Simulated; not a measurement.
# Effective band structure of GdMg3

How much of the parent's band structure survives the superstructure in GdMg3? Spin–orbit coupling is left out of the bands unless a step names it.

Calculated with an electronic-structure code; DFT, LDA+U, plane-wave PAW, default files, scalar-relativistic.

### Step 1. Starting point

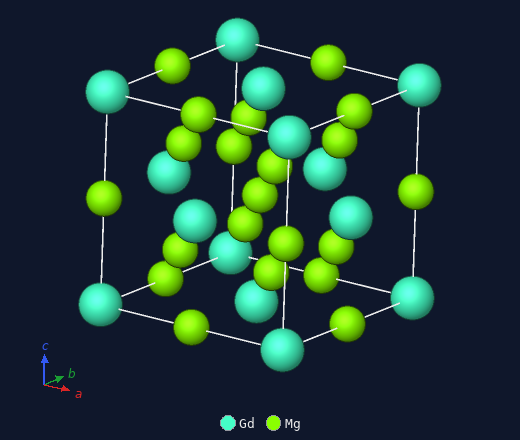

The cell as given, from a free direction (gadolinium teal, magnesium green). This picture shows the conventional cell, with its axes. Some periodic images of atoms are drawn too.

### Step 2. Effective bands

The supercell folds the bands of 4 small cells together. Projecting each state on the small cell's wave vectors undoes that and gives the initial-state part of what angle-resolved photoemission maps, without matrix elements.

Contents of input.yaml:

```yaml
crystal:
  lattice:
    - [0.0, 3.655, 3.655]
    - [3.655, 0.0, 3.655]
    - [3.655, 3.655, 0.0]
  atoms:
    - { symbol: Gd, position: [0.0, 0.0, 0.0], spin: 7.0 }
    - { symbol: Mg, position: [0.75, 0.75, 0.75] }
    - { symbol: Mg, position: [0.25, 0.25, 0.25] }
    - { symbol: Mg, position: [0.5, 0.5, 0.5] }
magnetization:
  spin_polarized: true
kpoints:
  mp_grid: { grid: [8, 8, 8] }
  band_path:
    path:
      - [[0.0, 0.0, 0.0], [0.5, 0.0, 0.5], [0.625, 0.25, 0.625]]
      - [[0.375, 0.375, 0.75], [0.0, 0.0, 0.0], [0.5, 0.5, 0.5], [0.5, 0.25, 0.75], [0.5, 0.0, 0.5]]
    npoints: 8
scf:
  occupations: { method: fermi_dirac, width: 0.05 }
  n_extra_bands: 10
hamiltonian:
  xc: lda
  pseudopotentials: { kind: paw }
  hubbard: [{ species: Gd, l: f, u_eff: 6 }]
output:
  forces: true
  stress: true
  dos:
    projected: true
    de: 0.05
    e_range: [-30, 12]
    nscf_kmesh: { grid: [12, 12, 12] }
  fatbands: true
  eigenstates:
    kpoints:
      - [0.0, 0.0, 0.0]
      - [0.08333333, 0.0, 0.08333333]
      - [0.16666667, 0.0, 0.16666667]
      - [0.25, 0.0, 0.25]
      - [0.33333333, 0.0, 0.33333333]
      - [0.41666667, 0.0, 0.41666667]
      # [... 42 more points ...]
      - [-0.33333333, -0.33333333, 0.0]
      - [-0.41666667, -0.41666667, 0.0]
    e_range: [-9.0, 4.0]
    unfold: { supercell_matrix: [[2, 1, 1], [1, 2, 1], [1, 1, 2]] }
  write_density: true
  write_potential: true
  elf: true
  volumetric_format: npy
```

Launch:

```
> dft run input.yaml --threads 4 --pin off --max-ram 8192MiB --backend cpu --events-out ev --progress --plain --runs-dir out
```

Numbers of over 12 decimals in the logs are rounded to 6 here.

Log:

```text
Gd: projections on atomic orbitals take those of the free atom [Kr 4d10] 4f7 5s2 5p6 5d1 6s2, of charge +0.00 (hamiltonian.pseudopotentials.projection_atoms); the dataset's partial waves leave at most 2.5e-4 of an orbital's norm unspanned inside its sphere
Mg: projections on atomic orbitals take those of the free atom [He] 2s2 2p6 3s2, of charge +0.00 (hamiltonian.pseudopotentials.projection_atoms); the dataset's partial waves leave at most 2.0e-8 of an orbital's norm unspanned inside its sphere
scf.n_extra_bands = 10 over 24 filled bands (N_el = 48.0): the run solves 34 bands
Engine: dft, x86_64-unknown-linux-gnu
Pseudopotentials: kind: paw
Pseudopotential: Gd, paw, valence charge 18, recommended cutoff 420 eV (normal), Gd.paw
Pseudopotential: Mg, paw, valence charge 10, recommended cutoff 420 eV (normal), Mg.paw
Functional definition: SPW92
  exchange = slater_x
  correlation = pw_c
Crystal: 4 atoms, lattice volume = 97.654 Å³
Basis set: ecut = 420 eV, 1917 PW (Γ)
Bands: 34, of which v1, the nominal top of the filled ones, is band 24 counted from 1 (23 counted from 0)
Symmetry: 48 space group operations
Space group: Fm-3m (ITA 225), of the structure as read, at distance tolerance 4.6e-5 Å
Magnetic group: BNS 225.116 (UNI 1618), of the structure as read, at distance tolerance 4.6e-5 Å
k-points: 29 of 512
Non-local potential: Gd, projectors of the file, l = 0: 3, l = 1: 2, l = 2: 2, l = 3: 3
Non-local potential: Mg, projectors of the file, l = 0: 3, l = 1: 2, l = 2: 1
PAW form: soft (Blöchl's): semilocal exchange-correlation on the pseudo side does not see the compensation charge
PAW frozen core: Gd, regenerated for the run's functional, and the local potential with it (the file was generated under x = pbe(κ = 0.804, μ = 0.219515), c = pbe(β = 0.066725))
PAW frozen core: Mg, regenerated for the run's functional, and the local potential with it (the file was generated under x = pbe(κ = 0.804, μ = 0.219515), c = pbe(β = 0.066725))
PAW one-centre angular grid: Gd, 590 points (default); XC on 64 Gauss nodes
PAW one-centre angular grid: Mg, 110 points (default); XC on 64 Gauss nodes
Initial density: superposition of atomic densities (chi_scale 0.1, normalization cell)
Starting moments: Σ|m| = 7 μB on 1 of 4 sites
Initial wavefunctions: pseudopotential atomic-orbital guess
Functional: x = slater, c = lda
iter 1 solved again at ethr=1.15e-3 eV; its pass at ethr=3.10e-3 eV (dr2=5.54e-1 eV) is discarded
SCF iter   1: F=—  HF=-14830.910693 eV  |F-HF|=—  |Δ(HF+E_count)|=         —  Δρ=2.82e-2 (↑9.87e-3 ↓2.82e-2)  dr2=5.53e-1  dr2_m=2.59e-1  M=7.218 μB ∫|m|=7.267 μB  β_m=0.30  ethr=1.15e-3  ⟨swp⟩=1.0  Hψ=10490  notcnv=0
Mixer restart at iter 1: flushing history
preconditioner: auto → Kerker (q_TF=auto, 2.424 Å⁻¹)  [metal: Δε(μ)=0.009 eV  Ē_g=7.453 eV  σ=0.050 eV  W_gap=0.05  n_scr=14 (ndim 8)  ℏωp=15.0 eV  f_vac=0.000  D(μ)=3.18/eV (n_scr^D=14)]
spin=Collinear: Kerker preconditioning applied to the charge; magnetization (m = ρ↑ − ρ↓) channel mixes plain (no charge-response kernel on spin).
SCF iter   2: F=—  HF=-14831.194237 eV  |F-HF|=—  |Δ(HF+E_count)|=   2.84e-1  Δρ=2.39e-2 (↑8.31e-3 ↓2.39e-2)  dr2=3.95e-1  dr2_m=1.92e-1  M=7.278 μB ∫|m|=7.326 μB  β_m=0.37  ethr=1.15e-3  ⟨swp⟩=2.5  Hψ=2718  notcnv=0
SCF iter   3: F=—  HF=-14831.845781 eV  |F-HF|=—  |Δ(HF+E_count)|=   6.52e-1  Δρ=5.03e-3 (↑2.37e-3 ↓5.03e-3)  dr2=4.28e-2  dr2_m=5.71e-3  M=7.390 μB ∫|m|=7.436 μB  β_m=0.54  ethr=8.22e-4  ⟨swp⟩=2.9  Hψ=4326  notcnv=0  defer=18
SCF iter   4: F=—  HF=-14831.830328 eV  |F-HF|=—  |Δ(HF+E_count)|=   1.55e-2  Δρ=1.62e-3 (↑1.20e-3 ↓1.62e-3)  dr2=6.02e-3  dr2_m=8.23e-4  M=7.401 μB ∫|m|=7.450 μB  β_m=0.77  ethr=8.92e-5  ⟨swp⟩=2.3  Hψ=4033  notcnv=0  defer=11
SCF iter   5: F=—  HF=-14831.836914 eV  |F-HF|=—  |Δ(HF+E_count)|=   6.59e-3  Δρ=1.04e-3 (↑4.27e-4 ↓1.04e-3)  dr2=1.85e-3  dr2_m=2.39e-4  M=7.395 μB ∫|m|=7.445 μB  β_m=0.78  ethr=1.25e-5  ⟨swp⟩=2.0  Hψ=3696  notcnv=0  defer=11
SCF iter   6: F=—  HF=-14831.838162 eV  |F-HF|=—  |Δ(HF+E_count)|=   1.25e-3  Δρ=2.78e-4 (↑2.78e-4 ↓1.56e-4)  dr2=1.83e-4  dr2_m=5.45e-6  M=7.399 μB ∫|m|=7.449 μB  β_m=0.68  ethr=3.86e-6  ⟨swp⟩=2.0  Hψ=3591  notcnv=0  defer=11
SCF iter   7: F=—  HF=-14831.838034 eV  |F-HF|=—  |Δ(HF+E_count)|=   1.28e-4  Δρ=7.23e-5 (↑5.14e-5 ↓7.23e-5)  dr2=1.44e-5  dr2_m=2.24e-7  M=7.399 μB ∫|m|=7.449 μB  β_m=0.82  ethr=3.81e-7  ⟨swp⟩=2.0  Hψ=3119  notcnv=0  defer=11
SCF iter   8: F=—  HF=-14831.838035 eV  |F-HF|=—  |Δ(HF+E_count)|=   7.03e-7  Δρ=1.27e-5 (↑1.27e-5 ↓1.07e-5)  dr2=6.22e-7  dr2_m=1.64e-8  M=7.399 μB ∫|m|=7.449 μB  β_m=0.91  ethr=3.00e-8  ⟨swp⟩=2.0  Hψ=3196  notcnv=0  defer=11
SCF iter   9: F=—  HF=-14831.838035 eV  |F-HF|=—  |Δ(HF+E_count)|=   2.51e-7  Δρ=6.89e-6 (↑2.33e-6 ↓6.89e-6)  dr2=5.47e-8  dr2_m=1.21e-8  M=7.399 μB ∫|m|=7.449 μB  β_m=0.88  ethr=1.30e-9  ⟨swp⟩=2.0  Hψ=3201  notcnv=0  defer=11
SCF iter  10: F=-14831.838035 eV  HF=-14831.838035 eV  |F-HF|=1.29e-8  |Δ(HF+E_count)|=   6.61e-8  Δρ=3.34e-6 (↑1.05e-6 ↓3.34e-6)  dr2=1.36e-8  dr2_m=2.97e-9  M=7.399 μB ∫|m|=7.449 μB  ethr=1.14e-10  ⟨swp⟩=6.9  Hψ=10853  notcnv=0
SCF 1 converged in 10 iterations: F = -14831.838035 eV  dr2 = 1.36e-8
  greatest PAW one-centre occupation: 1.000 electrons in one spin orbital (limit 2), on the Mg atom at site 2 (counted from 0), in its partial waves of l = 1
the search or the solves at the SCF's close seem to have found levels that the self-consistency loop had missed (the run counts 1). By its estimate they hold under 1e-12 electrons; where the run keeps them, the occupations were computed again with them
NSCF: frozen V_eff on 50 k-points
NSCF: frozen V_eff on 72 k-points
[...]
SCF converged after 10 iterations
Magnetization: 7.3994 μB (27.6997 up, 20.3003 down)
Absolute magnetization: 7.4495 μB (∫|ρ↑−ρ↓|, with the PAW one-centre terms)
Spin contamination: 0.0176 ħ² per cell (⟨S²⟩ above its minimum at these occupations)
Per-site moments (μB) at R_I (Å): [(7.189731, 1.305696), (0.018070, 1.305696), (0.018070, 1.305696), (-0.016888, 1.305696)]
Free energy (F): -14831.838035 eV
Harris-Foulkes:  -14831.838035 eV  (|F-HF|=1.29e-8)
Internal energy: -14831.819299 eV  (E = F + TS)
E sigma→0 (E₀):  -14831.828667 eV
Entropy (-TS):   -0.018736 eV (-4.684 meV/atom)
Fermi energy:    7.857065 eV
--- Per-component energies (eV) ---
  E_band       = -1132.764696
  E_kinetic    = 631.507723
  E_local      = -6968.140076  (includes V_loc(G=0)·N_el)
  E_nonlocal   = 581.462724
  E_hartree    = 2599.405447
  E_xc         = -316.913515
  E_vxc        = -363.731029  (∫ρ·V_xc dr)
  E_hubbard    = 0.032168  (on-site DFT+U / exact-exchange correction)
  E_vhub       = -20.957393  (the Hubbard potential's part of the band-sum identity)
  E_paw        = -7057.387354  (= ΣΔE_a)
  E_vpaw       = -191.722514  (= ΣTr[D̂ρ^β])
  E_aug_tail   = 0.000002  (compensation charges beyond the density's cutoff)
  E_ewald      = -4303.516889
  E_core_change = 1.730471  (= ΣΔE_core)
  E_smearing   = -0.018736  (= −TS)
  E_closure    = -0.000000  (closes the sum)
  Σ components = -14831.838035   (vs F -14831.838035, Δ=0.00e0)
--- Forces (eV/Å), atoms counted from 1 ---
  atom   1  Gd    -0.00000000     0.00000000    -0.00000000
  atom   2  Mg    -0.00000000     0.00000000    -0.00000000
  atom   3  Mg     0.00000000    -0.00000000    -0.00000000
  atom   4  Mg     0.00000000    -0.00000000    -0.00000000
  max |Σ_I F_I| component: 5.20e-18 eV/Å
--- Stress (GPa, compression-positive) ---
       -2.311332      -0.000000       0.000000
       -0.000000      -2.311332      -0.000000
        0.000000       0.000000      -2.311332
  P = ⅓ Tr σ = -2.3113 GPa (-23.113 kbar)
--- Band table (eV; the first three rows and the last of 58) ---
  k-point 0 ↑: bands = [... 20 lower, -0.6007, -0.6007, -0.6007, 1.5216, 6.9845, 6.9845, 6.9845, 8.4420, ... 6 higher]
  k-point 1 ↑: bands = [... 20 lower, -0.6021, -0.6021, -0.6006, 1.6746, 6.6080, 7.0352, 7.0352, 8.2320, ... 6 higher]
  k-point 2 ↑: bands = [... 20 lower, -0.6050, -0.6050, -0.6005, 2.1214, 5.7676, 7.0487, 7.0487, 8.1500, ... 6 higher]
  k-point 28 ↓: bands = [... 20 lower, 8.8877, 8.8877, 9.3906, 9.9849, 10.4257, 10.4396, 10.4461, 10.4461, ... 6 higher]
Occupation matrices written to <dir>
```

The job ended after 9.4 s (4 threads of Intel Xeon Platinum 8488C (Sapphire Rapids), shared host; peak memory 0.68 GiB; 32 s of CPU time).

Numbers from this step:

```yaml
free_energy: -14831.8380 eV
energy_at_zero_smearing: -14831.8287 eV
smearing_term_ts: 0.01874 eV
fermi_energy: 7.857 eV
magnetization: 7.399 μB
absolute_magnetization: 7.449 μB
site_moments: 7.190, 0.01807, 0.01807, -0.01689 μB
symmetry_operations: 48
pressure: -2.311 GPa
zero_of_energy: Fermi level
share_of_occupied_states_in_no_projected_shell: 0.0531 of the occupied states in the window
dos_at_the_fermi_level: 2.114 states/eV/cell
```

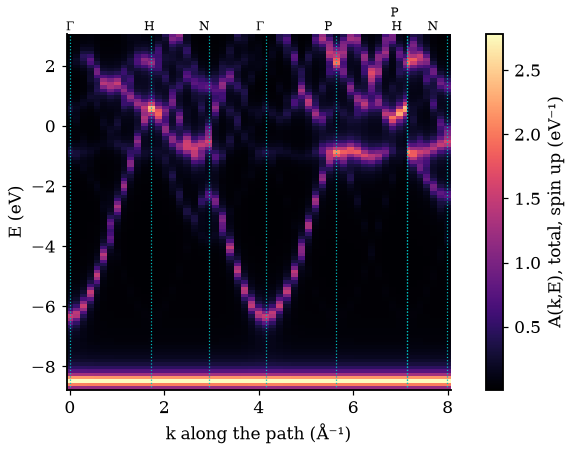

A(k,E), total, spin up over k along the path and E. Zero: Fermi level.

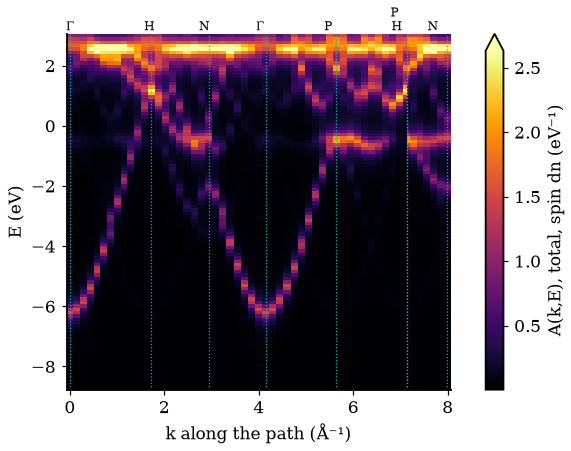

A(k,E), total, spin dn over k along the path and E. Zero: Fermi level.

Electronic bands along the path, in eV, zero at the Fermi level; # counts the bands kept:

```csv
point,up #11,up #12,up #13,up #14,down #3,down #4,down #5,down #6
Γ,-0.89,0.57,0.57,2.11,-0.48,-0.48,1.17,1.17
X,-0.56,-0.56,-0.15,1.30,-2.04,-0.41,-0.41,0.26
U,-0.99,-0.70,0.90,1.36,-2.87,-0.67,-0.48,1.54
jump to K,-0.99,-0.70,0.90,1.36,-2.87,-0.67,-0.48,1.54
Γ,-0.89,0.57,0.57,2.11,-0.48,-0.48,1.17,1.17
L,-1.02,0.68,1.19,1.19,-0.69,-0.69,1.28,1.33
W,-2.29,0.61,0.61,0.92,-2.72,-2.03,1.02,1.02
X,-0.56,-0.56,-0.15,1.30,-2.04,-0.41,-0.41,0.26
```

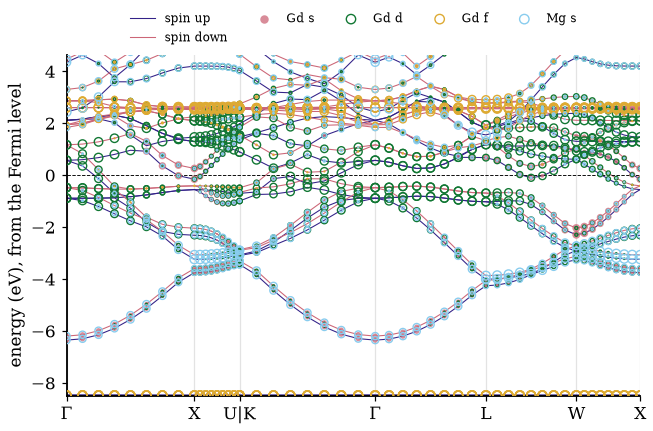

Electronic bands along the path; the two colours are the two spins; dots are coloured as in the legend, and their area grows with the weight.

Peaks of A(k,E) at the labelled points: for each region the eleven nearest the zero at most, each over 6 % of that point's highest, and the highest may be left out; weight and spread sum the levels within three half widths or 0.3 eV, so near peaks share levels. Peaks of the spectral function:

```csv
point,weight on,E (eV),A (1/eV),weight near the peak,rms spread of levels (eV)
Γ,total,-8.47,2.806,1.75,0.007
Γ,total,-6.27,2.615,1.871,0.077
Γ,total,-0.87,0.427,0.385,0.202
Γ,total,-0.49,0.36,0.385,0.202
Γ,total,0.59,0.331,0.291,0.297
Γ,total,1.17,0.316,0.291,0.297
Γ,total,1.95,0.681,0.366,0.098
Γ,total,2.65,1.71,1.442,0.175
H,total,-8.47,2.787,1.751,0.007
H,total,-0.85,0.277,0.171,0.202
H,total,-0.45,0.299,0.171,0.202
H,total,0.59,2.816,3.204,0.299
H,total,1.17,3.08,3.204,0.299
H,total,1.99,2.712,1.77,0.095
H,total,2.63,1.952,2.102,0.309
N,total,-8.47,2.788,1.75,0.003
N,total,-3.63,0.261,0.202,0.254
N,total,-2.09,1.131,0.952,0.136
N,total,-0.47,2.823,2.226,0.144
N,total,0.23,1.059,0.819,0.207
N,total,1.31,0.969,0.532,0.067
N,total,2.59,2.87,2.232,0.192
P,total,-8.47,2.785,1.749,0.007
P,total,-0.87,2.608,2.722,0.205
P,total,-0.49,2.677,2.722,0.205
P,total,0.57,0.472,0.143,0
P,total,2.05,3.469,3.674,0.272
P,total,2.57,2.671,3.228,0.3
```

The DOS has structure finer than the step of the table below, so its rows give means over 2 eV, whole bins alone (the curve runs from -24.5 to 3.08 eV). Peaks (eV: height): total -23.0: 30, -20.8: 30, -8.5: 63.5, 2.6: 49.9; Gd 4f -8.5: 63.4, 2.6: 47.0; Gd 5d -0.9: 2.22, -0.6: 2.04, 1.2: 3.85, 1.9: 2.48; Mg 3s -20.8: 0.255, -3.6: 0.956, -2.8: 1.19, 1.9: 0.519; Gd 6s -1.0: 0.395, 0.0: 0.305, 0.8: 0.499, 1.2: 0.480.

* holds the states left over by the projection beside any projected weight of its own, shared among the starred shells. The DOS by E, zero at the Fermi level; means over each step; 7 of 8 lines; values in states/eV/cell:

| E (eV) | total | Gd 4f | Gd 5d | Mg 3s | Gd 6s | Mg 3p* | Gd 6p* |
| --- | --- | --- | --- | --- | --- | --- | --- |
| -22 | 0.562 | 0 | 1.1e-4 | 0.00345 | 5.9e-6 | 3.9e-6 | 0 |
| -20 | 1.50 | 0 | 3.9e-4 | 0.0128 | 2.4e-5 | 9.8e-6 | 0 |
| -18 | 0 | 0 | 0 | 0 | 0 | 0 | 0 |
| -16 | 0 | 0 | 0 | 0 | 0 | 0 | 0 |
| -14 | 0 | 0 | 0 | 0 | 0 | 0 | 0 |
| -12 | 0 | 0 | 0 | 0 | 0 | 0 | 0 |
| -10 | 0 | 0 | 0 | 0 | 0 | 0 | 0 |
| -8 | 3.50 | 3.50 | 6.2e-5 | 2.9e-4 | 4.7e-5 | 4.8e-4 | 1.6e-4 |
| -6 | 0.267 | 0 | 0.00463 | 0.177 | 0.0823 | 4.1e-4 | 0.00208 |
| -4 | 1.06 | 1.3e-4 | 0.149 | 0.689 | 0.189 | 0.0132 | 0.0149 |
| -2 | 1.83 | 0.00167 | 0.765 | 0.713 | 0.169 | 0.131 | 0.0506 |
| 0 | 2.43 | 0.00915 | 1.45 | 0.109 | 0.273 | 0.443 | 0.149 |
| 2 | 6.75 | 3.33 | 1.75 | 0.347 | 0.156 | 0.880 | 0.295 |

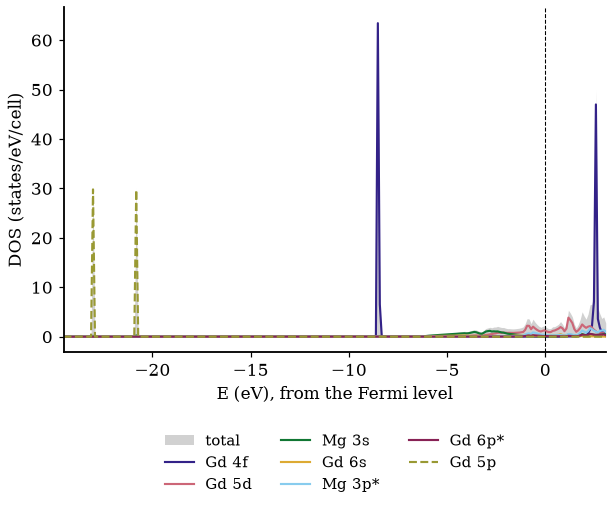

DOS, plotted against E.

Sums over each group's atoms; a table of it gives point samples, which can step over narrow peaks. The DOS of the group by E, zero at the Fermi level; values in states/eV:

```csv
E (eV),Gd1: Gd 4f,Gd1: Gd 5d,Mg2: Mg 3s,Gd1: Gd 6s,Mg4: Mg 3s,Gd1: Gd 5p
-7.5,0,0,0,0,0,0
-5.0,0,0.0259,0.292,0.188,0.163,0
-2.5,9.5e-4,0.710,0.852,0.104,0.211,0
0.0,0.00811,1.16,0.0641,0.267,0.0166,0
2.5,23.9,1.34,0.240,0.0827,0.140,0
```

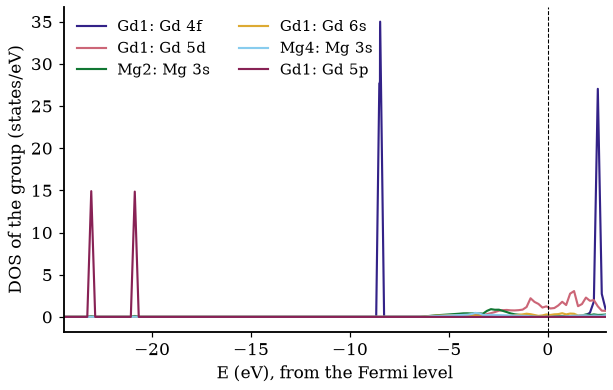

DOS of the group, plotted against E.

Simulated valence spectra by photon energy, shown to 13 eV, since a deeper line would dwarf them at some energies; the 100 % can be that line's tail at the edge; this run's widths, added to any smearing of the DOS itself: Gaussian 0.15 eV, Lorentzian 0.2 eV plus 0.08 an eV of depth. The intensity by binding energy, zero at the Fermi level; values in % of the maximum within 13 eV:

| binding energy (eV) | 21.2 eV | 40.8 eV | 600 eV | 1486.7 eV | 5950 eV |
| --- | --- | --- | --- | --- | --- |
| 0 | 40.8 | 31.7 | 1.50 | 4.44 | 24.4 |
| 2 | 47.3 | 38.9 | 2.12 | 5.87 | 31.5 |
| 4 | 11.0 | 12.4 | 1.67 | 3.05 | 16.1 |
| 6 | 1.56 | 5.39 | 3.26 | 3.61 | 8.08 |
| 8 | 3.95 | 46.5 | 46.0 | 46.0 | 47.2 |
| 10 | 0.817 | 9.18 | 8.16 | 8.31 | 10.7 |
| 12 | - | 3.11 | 1.65 | 1.88 | 5.49 |

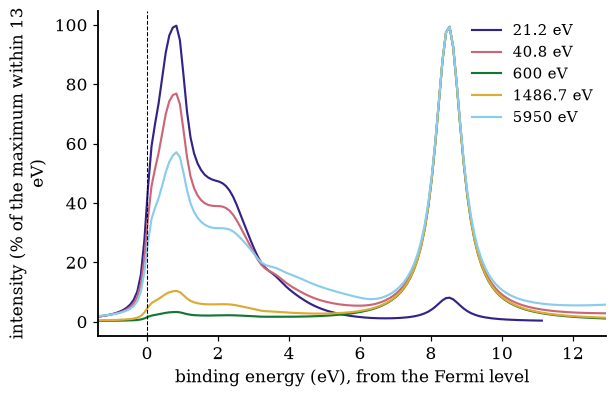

Intensity, plotted against binding energy.

Maxima picked by a test of local sharpness, so broad peaks and shoulders can be missing; peaks within 0.45 eV of a curve's cut are left out. Valence peaks, by row:

| photon energy (eV) | binding energy (eV) | height (% of the maximum within 13 eV) | main shell | its share (%) |
| --- | --- | --- | --- | --- |
| 21.2 | 8.5 | 8.134 | Gd 4f | 96.39 |
| 21.2 | 0.8 | 100 | Gd 5d | 98.69 |
| 40.8 | 23 | 81.1 | Gd 5p | 99.79 |
| 40.8 | 20.85 | 88.26 | Gd 5p | 99.74 |
| 40.8 | 8.5 | 100 | Gd 4f | 98.94 |
| 40.8 | 0.8 | 77.05 | Gd 5d | 94.47 |
| 600 | 8.5 | 100 | Gd 4f | 99.95 |
| 1487 | 23 | 15.58 | Gd 5p | 99.31 |
| 1487 | 20.85 | 16.98 | Gd 5p | 99.13 |
| 1487 | 8.5 | 100 | Gd 4f | 99.8 |
| 1487 | 0.8 | 10.37 | Gd 5d | 87.64 |
| 5950 | 23 | 215.9 | Gd 5p | 99.92 |
| 5950 | 20.85 | 234.9 | Gd 5p | 99.9 |
| 5950 | 8.5 | 100 | Gd 4f | 97.6 |
| 5950 | 0.85 | 57.16 | Gd 5d | 81.24 |

(Part 1 of 2 ends here.)

[Logs are printed without paths, hosts, clocks, repeated set-up lines and the standing remarks that a program may print on its own settings, such as how far it seeks lower states.]

[Hosts, paths, dates, database ids (printed as entryN), source tags and the programs' standing remarks are cut or masked in the printed files.]

[Maps of the electrostatic potential energy from the program leave out the sawtooth potential of an applied field or a dipole correction, so their vacuum need not be flat; work functions include it.]
